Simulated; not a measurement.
**Single-point calculation of NaAl₁₆**

NaAl₁₆ (slab, 17 atoms in the cell), computed with DFT, PBE, dispersion d3bj, plane waves, PAW, no spin polarisation.

The structure derives from an entry of the Crystallography Open Database. Figures and captions count atoms from 1; the log counts them from 0 in places.

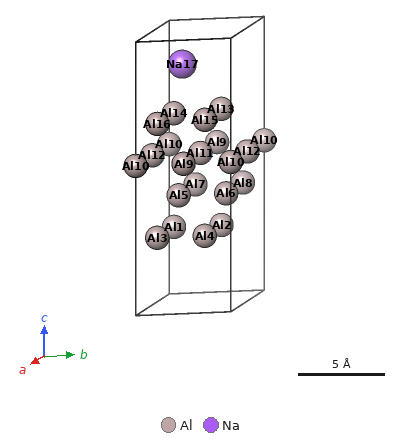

*The structure (spheres-only view of the cell of the calculation, with the vacuum cut short, seen slightly off an axis; atoms are numbered from 1 in the order of the input). An atom can appear more than once, as a periodic image.*

Summary

- outcome: converged
- electrons treated: 57
- free energy: −10088.0764 eV
- Fermi energy: 1.358 eV
- gap on the k-point mesh: none (metallic)
- largest force (length of the vector): 0.115 eV/Å
- hardware: 2 threads of AMD EPYC (Zen 3), 64 GiB of memory available, shared host
- wall time: 23 s (CPU time 45 s)
- peak memory: 1 GiB

Remarks

Settings chosen away from the usual ones: scf.mixing.algorithm set to broyden; scf.mixing.beta set to 0.5.

Input
```yaml
crystal:
  lattice:
    - [5.6324246416, 0.0, 0.0]
    - [-2.8162123208, 4.8778228246, 0.0]
    - [0.0, 0.0, 25.8982831933]
  atoms:
    - { symbol: Al, position: [0.3333333334, 0.1666666667, 0.3282070837] }
    - { symbol: Al, position: [0.3333333334, 0.6666666667, 0.3282070837] }
    - { symbol: Al, position: [0.8333333334, 0.1666666667, 0.3282070837] }
    - { symbol: Al, position: [0.8333333333, 0.6666666667, 0.3282070837] }
    - { symbol: Al, position: [0.6666666666, 0.3333333333, 0.4169939626] }
    - { symbol: Al, position: [0.6666666666, 0.8333333333, 0.4169939626] }
    - { symbol: Al, position: [0.1666666666, 0.3333333333, 0.4169939626] }
    - { symbol: Al, position: [0.1666666666, 0.8333333333, 0.4169939626] }
    - { symbol: Al, position: [0.0016704042, 0.5030561409, 0.5056527044] }
    - { symbol: Al, position: [-0.000648733, -0.0012974659, 0.5051856155] }
    - { symbol: Al, position: [0.5013857367, 0.5030561409, 0.5056527044] }
    - { symbol: Al, position: [0.4985560102, -0.0028879795, 0.5045311449] }
    - { symbol: Al, position: [0.3316093579, 0.6632187158, 0.5980958369] }
    - { symbol: Al, position: [0.3381044274, 0.166006348, 0.5926409622] }
    - { symbol: Al, position: [0.8345793763, 0.6691587526, 0.5980145701] }
    - { symbol: Al, position: [0.8279019206, 0.166006348, 0.5926409622] }
    - { symbol: Na, position: [0.0821052418, 0.1642104836, 0.6938980375] }
basis:
  ecutwfc: 420
kpoints:
  mp_grid: { grid: [6, 6, 1] }
hamiltonian:
  xc: pbe
  dispersion: d3bj
scf:
  occupations: { method: gaussian, width: 0.1 }
  mixing: { algorithm: broyden, beta: 0.5 }
output:
  forces: true
  eigenvalues: true
efield:
  axis: 3
  dipole_correction: true
  ramp_width: 0.04
```

Launched with:
```bash
dft run input.yaml --threads 2 --pin off --max-ram 5120MiB --backend cpu --events-out ev --progress --plain --runs-dir out
```

Log
```
Engine: dft, x86_64-unknown-linux-gnu
Pseudopotentials: kind: paw
Pseudopotential: Al, paw, valence charge 3, recommended cutoff 420 eV (normal), Al.paw
Pseudopotential: Na, paw, valence charge 9, recommended cutoff 420 eV (normal), Na.paw
Functional definition: PBE
  parameter kappa = 0.804
  parameter beta = 0.06672455060314922
  exchange = pbe_x(kappa = kappa, mu = beta*pi^2/3)
  correlation = pbe_c(beta = beta)
Crystal: 17 atoms, lattice volume = 711.529 Å³
Basis set: ecut = 420 eV, 13899 PW (Γ), exchange–correlation on 80×80×360 points (8 copies of the dense FFT grid, shifted against one another)
Bands: 46, of which v1, the nominal top of the filled ones, is band 29 counted from 1 (28 counted from 0)
Symmetry: 2 space group operations
Space group: Cm (ITA 8), of the structure as read, at distance tolerance 8.9e-5 Å
k-points: 13 of 36 (time reversal used)
Non-local potential: Al, projectors of the file, l = 0: 2, l = 1: 2, l = 2: 1
Non-local potential: Na, projectors of the file, l = 0: 3, l = 1: 2, l = 2: 1
PAW form: soft (Blöchl's): semilocal exchange-correlation on the pseudo side does not see the compensation charge
PAW one-centre angular grid: Al, 110 points (default); XC on 64 Gauss nodes
PAW one-centre angular grid: Na, 110 points (default); XC on 64 Gauss nodes
Initial density: superposition of atomic densities (neutral atoms: chi_scale 0, normalization atom), corrected by the library's trained network
Initial wavefunctions: pseudopotential atomic-orbital guess
Functional: x = pbe(κ = 0.804, μ = 0.2195149727645171), c = pbe(β = 0.06672455060314922)
SCF iter   1: F=—  HF=-10088.154565 eV  |F-HF|=—  |Δ(HF+E_count)|=         —  Δρ=2.17e-3  dr2=1.27e0  ethr=1.77e-3  p=0.422 e·Å  D=1.07e-1 V/Å  ΔV_dip=-2.78 eV  dr2_dipole=9.93e-1  V_vac-E_F(+/−)=1.31/4.09 eV  ⟨swp⟩=20.6  Hψ=5097  notcnv=0  defer=1
efield: sawtooth ramp at fractional position 0.9911 (placed from the atoms, in the widest stretch of the axis that holds none; the zero of the levels goes with the place), width 0.0400; the density the first Hamiltonian is built on has a dipole p = 0.422 e·Å; the dipole correction subtracts the counter field D = 1.07e-1 V/Å, which shifts the + side's vacuum level by -2.78 eV against the − side's; the planar-averaged density in the ramp window peaks in size at 1.3e-5 e/Å³
preconditioner: auto → LDOS  [insulator: Δε(μ)=0.146 eV  Ē_g=6.117 eV  σ=0.100 eV  W_gap=0.57  n_scr=80 (ndim 8)  ℏωp=9.7 eV  f_vac=0.497  D(μ)=9.25/eV (n_scr^D=54)  ε∞_Penn≈3.5  β=0.5 kept]
SCF iter   2: F=—  HF=-10088.115037 eV  |F-HF|=—  |Δ(HF+E_count)|=   3.95e-2  Δρ=1.39e-3  dr2=6.17e-1  ethr=1.77e-3  p=0.405 e·Å  D=1.03e-1 V/Å  ΔV_dip=-2.67 eV  dr2_dipole=4.98e-1  V_vac-E_F(+/−)=1.43/4.10 eV  ⟨swp⟩=1.1  Hψ=703  notcnv=0  defer=9  κ⁻¹=1.0e0(r=1)
SCF iter   3: F=—  HF=-10088.075956 eV  |F-HF|=—  |Δ(HF+E_count)|=   3.91e-2  Δρ=4.99e-4  dr2=5.43e-2  ethr=1.08e-3  p=0.363 e·Å  D=9.22e-2 V/Å  ΔV_dip=-2.39 eV  dr2_dipole=4.02e-2  V_vac-E_F(+/−)=1.67/4.06 eV  ⟨swp⟩=2.2  Hψ=529  notcnv=0  defer=34  κ⁻¹=5.9e-3(r=2)
SCF iter   4: F=—  HF=-10088.075948 eV  |F-HF|=—  |Δ(HF+E_count)|=   8.38e-6  Δρ=3.87e-4  dr2=8.06e-3  ethr=9.53e-5  p=0.331 e·Å  D=8.43e-2 V/Å  ΔV_dip=-2.18 eV  dr2_dipole=1.62e-3  V_vac-E_F(+/−)=1.83/4.01 eV  ⟨swp⟩=2.0  Hψ=584  notcnv=0  defer=36  κ⁻¹=7.3e-4(r=3)
SCF iter   5: F=—  HF=-10088.076331 eV  |F-HF|=—  |Δ(HF+E_count)|=   3.84e-4  Δρ=1.18e-4  dr2=8.40e-4  ethr=1.41e-5  p=0.327 e·Å  D=8.31e-2 V/Å  ΔV_dip=-2.15 eV  dr2_dipole=1.36e-4  V_vac-E_F(+/−)=1.86/4.01 eV  ⟨swp⟩=2.2  Hψ=670  notcnv=0  defer=36  κ⁻¹=4.7e-4(r=4)
SCF iter   6: F=—  HF=-10088.076383 eV  |F-HF|=—  |Δ(HF+E_count)|=   5.13e-5  Δρ=7.00e-5  dr2=6.64e-4  ethr=1.47e-6  p=0.327 e·Å  D=8.31e-2 V/Å  ΔV_dip=-2.15 eV  dr2_dipole=3.78e-4  V_vac-E_F(+/−)=1.86/4.01 eV  ⟨swp⟩=2.0  Hψ=618  notcnv=0  defer=36  κ⁻¹=5.6e-5(r=5)
SCF iter   7: F=—  HF=-10088.076347 eV  |F-HF|=—  |Δ(HF+E_count)|=   3.54e-5  Δρ=3.97e-5  dr2=9.91e-5  ethr=1.17e-6  p=0.320 e·Å  D=8.13e-2 V/Å  ΔV_dip=-2.11 eV  dr2_dipole=2.62e-5  V_vac-E_F(+/−)=1.91/4.01 eV  ⟨swp⟩=2.2  Hψ=570  notcnv=0  defer=36  κ⁻¹=1.4e-5(r=6)
SCF iter   8: F=—  HF=-10088.076376 eV  |F-HF|=—  |Δ(HF+E_count)|=   2.81e-5  Δρ=2.08e-5  dr2=1.54e-5  ethr=1.74e-7  p=0.318 e·Å  D=8.09e-2 V/Å  ΔV_dip=-2.10 eV  dr2_dipole=7.60e-6  V_vac-E_F(+/−)=1.92/4.01 eV  ⟨swp⟩=2.1  Hψ=665  notcnv=0  defer=83  κ⁻¹=4.3e-6(r=7)
SCF iter   9: F=—  HF=-10088.076382 eV  |F-HF|=—  |Δ(HF+E_count)|=   6.38e-6  Δρ=8.87e-6  dr2=4.39e-6  ethr=2.71e-8  p=0.316 e·Å  D=8.04e-2 V/Å  ΔV_dip=-2.08 eV  dr2_dipole=1.93e-6  V_vac-E_F(+/−)=1.93/4.01 eV  ⟨swp⟩=2.9  Hψ=854  notcnv=0  defer=83  κ⁻¹=2.1e-7(r=8)
SCF iter  10: F=—  HF=-10088.076383 eV  |F-HF|=—  |Δ(HF+E_count)|=   1.17e-6  Δρ=2.66e-6  dr2=2.64e-7  ethr=7.71e-9  p=0.317 e·Å  D=8.05e-2 V/Å  ΔV_dip=-2.08 eV  dr2_dipole=2.20e-7  V_vac-E_F(+/−)=1.93/4.01 eV  ⟨swp⟩=1.8  Hψ=537  notcnv=0  defer=83  κ⁻¹=6.6e-8(r=8)
SCF iter  11: F=-10088.076383 eV  HF=-10088.076383 eV  |F-HF|=4.82e-8  |Δ(HF+E_count)|=   2.06e-7  Δρ=1.16e-6  dr2=2.15e-8  ethr=1.75e-10  p=0.316 e·Å  D=8.04e-2 V/Å  ΔV_dip=-2.08 eV  dr2_dipole=3.90e-10  V_vac-E_F(+/−)=1.93/4.01 eV  ⟨swp⟩=27.5  Hψ=4019  notcnv=0
SCF 1 converged in 11 iterations: F = -10088.076383 eV  dr2 = 2.15e-8
  greatest PAW one-centre occupation: 0.999 electrons in one spin orbital (limit 2), on the Na atom at site 16 (counted from 0), in its partial waves of l = 0
```

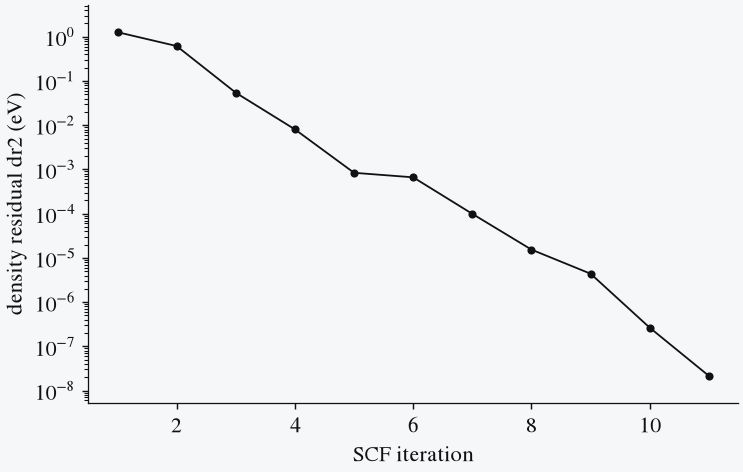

*Convergence of the self-consistent field: density residual dr2 against the SCF iteration.*

The residual falls at every step.

```
SCF converged after 11 iterations
Stability not checked: this state was not tested for a lower state beside it, because the mixer in use, unlike msr1, does not test its closes by its own steps (another_mixer; see scf.mixing.algorithm and scf.lower_state_search)
Free energy (F): -10088.076383 eV
Harris-Foulkes:  -10088.076383 eV  (|F-HF|=4.82e-8)
Internal energy: -10088.046409 eV  (E = F + TS)
E sigma→0 (E₀):  -10088.061396 eV
Entropy (-TS):   -0.029974 eV (-1.763 meV/atom)
Fermi energy:    1.358058 eV
Dipole field:    D = 0.080433 V/Å  (p = 0.316276 e·Å, saw-weighted, corrected)
Work function:   Φ+ = 1.9306 eV   Φ− = 4.0137 eV
Levels:          The Fermi level and band energies are counted from a zero that moves with the ramp; work functions are not
--- Per-component energies (eV) ---
  E_band       = -390.773098
  E_kinetic    = 480.503589
  E_local      = -16132.963025  (includes V_loc(G=0)·N_el)
  E_nonlocal   = 283.023756
  E_hartree    = 7791.812942
  E_xc         = -670.358990
  E_vxc        = -507.414088  (∫ρ·V_xc dr)
  E_paw        = -7741.209422  (= ΣΔE_a)
  E_vpaw       = -99.116360  (= ΣTr[D̂ρ^β])
  E_aug_tail   = -0.000064  (compensation charges beyond the density's cutoff)
  E_efield     = 0.012720  (sawtooth field / dipole correction)
  E_vefield    = 1.557040  (∫n·V_field dr)
  E_ewald      = 5905.593055
  E_disp       = -4.460970  (pairwise vdW)
  E_smearing   = -0.029974  (= −TS)
  E_closure    = 0.000000  (closes the sum)
  Σ components = -10088.076383   (vs F -10088.076383, Δ=0.00e0)
--- Forces (eV/Å), atoms counted from 1 ---
  atom   1  Al     0.00110775    -0.00161029    -0.08365096
  atom   2  Al    -0.00000000     0.00416206    -0.08056814
  atom   3  Al    -0.00110775    -0.00161029    -0.08365096
  atom   4  Al    -0.00000000    -0.00091190    -0.09451182
  atom   5  Al    -0.00000000     0.01711833     0.09827151
  atom   6  Al     0.02560121    -0.00370205     0.04215835
  atom   7  Al    -0.00000000    -0.00885510     0.11473220
  atom   8  Al    -0.02560121    -0.00370205     0.04215835
  atom   9  Al    -0.00390848    -0.00828388     0.02262409
  atom  10  Al     0.00000000     0.00847537     0.01848538
  atom  11  Al     0.00390848    -0.00828388     0.02262409
  atom  12  Al     0.00000000     0.01247326     0.02728402
  atom  13  Al     0.00000000     0.00569764    -0.01091581
  atom  14  Al     0.00427263     0.00092834    -0.01728421
  atom  15  Al     0.00000000    -0.00793922    -0.01220404
  atom  16  Al    -0.00427263     0.00092834    -0.01728421
  atom  17  Na    -0.00000000    -0.00488356     0.01171567
  max |Σ_I F_I| component: 1.65e-5 eV/Å
--- Band table (eV; the first three rows and the last of 13) ---
  k-point 0: bands = ["-52.3034", "-24.2314", "-24.2211", "-24.2103", "-9.6969", "-8.6098", "-6.9785", "-4.7356", "-3.6949", "-3.6773", "-3.6665", "-3.6055", "-3.5998", "-3.5981", "-2.6845", "-2.6502", "-2.6289", "-2.5986", "-2.5739", "-2.5328", "-2.3328", "-1.2643", "-1.2636", "-1.2546", "-0.6244", "-0.6200", "-0.6163", "0.2549", "1.1957", "1.2301", "1.2487", "1.4084", "1.4187", "1.4361", "1.5642", "3.0560", "3.2726", "3.3431", "3.3493", "3.6770", "3.6878", "3.6901", "3.7707", "4.8769", "5.2386", "5.8566"]
  k-point 1: bands = ["-52.3034", "-24.2314", "-24.2211", "-24.2103", "-9.5247", "-8.4386", "-6.8087", "-5.4566", "-4.5678", "-4.4684", "-4.4546", "-4.3952", "-3.4189", "-3.4129", "-2.8247", "-2.5080", "-2.5023", "-2.1893", "-1.9359", "-1.9231", "-1.5744", "-1.3757", "-1.3599", "-0.7874", "-0.0932", "0.1547", "0.1548", "0.4174", "0.6049", "0.6414", "1.2067", "1.7246", "1.7484", "2.3598", "2.4089", "2.6714", "2.7169", "3.2283", "3.3564", "3.9202", "4.4332", "4.5807", "4.6233", "4.9913", "5.0101", "5.0482"]
  k-point 2: bands = ["-52.3034", "-24.2314", "-24.2211", "-24.2104", "-9.0095", "-7.9267", "-6.9674", "-6.2998", "-5.8953", "-4.9643", "-4.9509", "-4.2911", "-4.0594", "-3.9059", "-3.8986", "-2.3479", "-2.3357", "-2.0843", "-1.6949", "-1.1085", "-1.0806", "-0.3453", "-0.2950", "0.1786", "0.3676", "0.3689", "0.9128", "0.9846", "1.6297", "1.6307", "1.9987", "2.1418", "2.1953", "2.2323", "2.7969", "2.8018", "3.0583", "3.5751", "3.6244", "3.6637", "3.7337", "4.2433", "4.2470", "4.3566", "4.4787", "5.1854"]
  k-point 12: bands = ["-52.3034", "-24.2314", "-24.2212", "-24.2104", "-8.4960", "-7.4757", "-7.4155", "-6.4684", "-6.3947", "-5.7943", "-5.3934", "-4.7886", "-3.7954", "-3.5578", "-3.4713", "-2.5665", "-2.4378", "-1.6040", "-1.5368", "-1.2112", "-0.9897", "-0.4122", "-0.2527", "0.3221", "0.6457", "1.0426", "1.1394", "1.3888", "1.4598", "2.0388", "2.1379", "2.4603", "2.5999", "2.7808", "3.0457", "3.1924", "3.5365", "3.6843", "3.7081", "3.7447", "3.8671", "3.9127", "4.1821", "4.6065", "4.8409", "4.8841"]
```

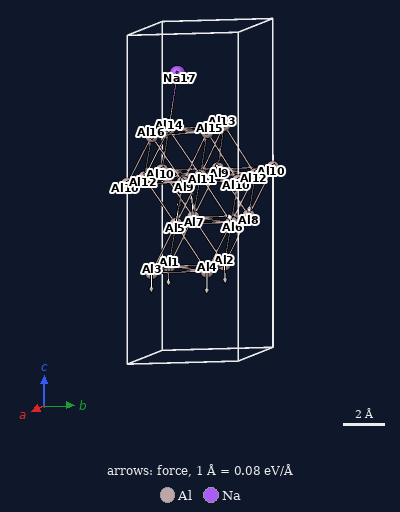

*Forces on the atoms as white arrows (ball-and-stick view of the cell of the calculation, with the vacuum cut short, seen slightly off an axis; atoms are numbered from 1 in the order of the input).*

The largest act on Al7 (0.12 eV/Å); Al5 (0.10 eV/Å); Al4 (0.09 eV/Å); Al1, Al2, Al3 (0.08 eV/Å), among others. The geometry is not a stationary point of this energy.

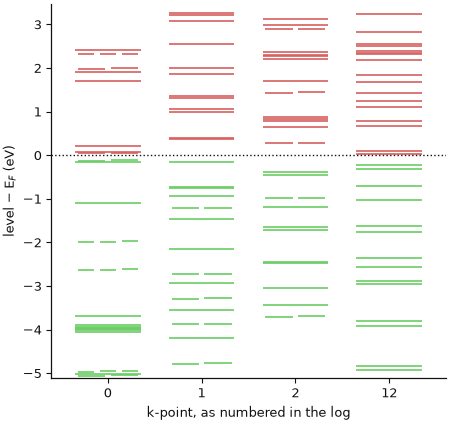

*Kohn–Sham levels near the Fermi level (dotted) at the few k-points that the log prints; levels within 0.02 eV of each other stand side by side.*

The system is metallic on the full mesh.
